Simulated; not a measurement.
# The crystal structure of BaS₃

BaS₃ in the tetragonal space group P4̄2₁m; a = 6.793 Å and c = 4.101 Å. Cell and atoms were relaxed with PBEsol.

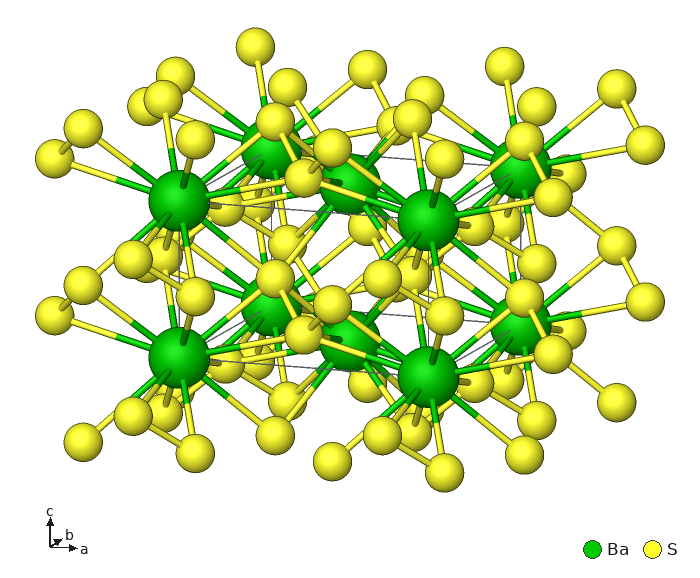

Thin lines mark the conventional cell. Atoms beyond the cell are drawn where they complete the neighbours of those inside.

Around each Ba lie twelve S, eight at 3.18–3.27 Å and four at 3.50 Å. The bonds link all atoms into one three-dimensional net.

With 2 formula units in a cell of 189.2 Å³ the density is 4.10 g/cm³. The structure is taken as given: this run doesn't tell whether it is the form that the compound takes at room conditions.

Measured cost: 33 s on 4 threads of Arm Neoverse N1, shared host (cell relaxation, PBEsol, BaS3, 8 atoms, k-mesh 4×4×6, cutoff 420 eV).
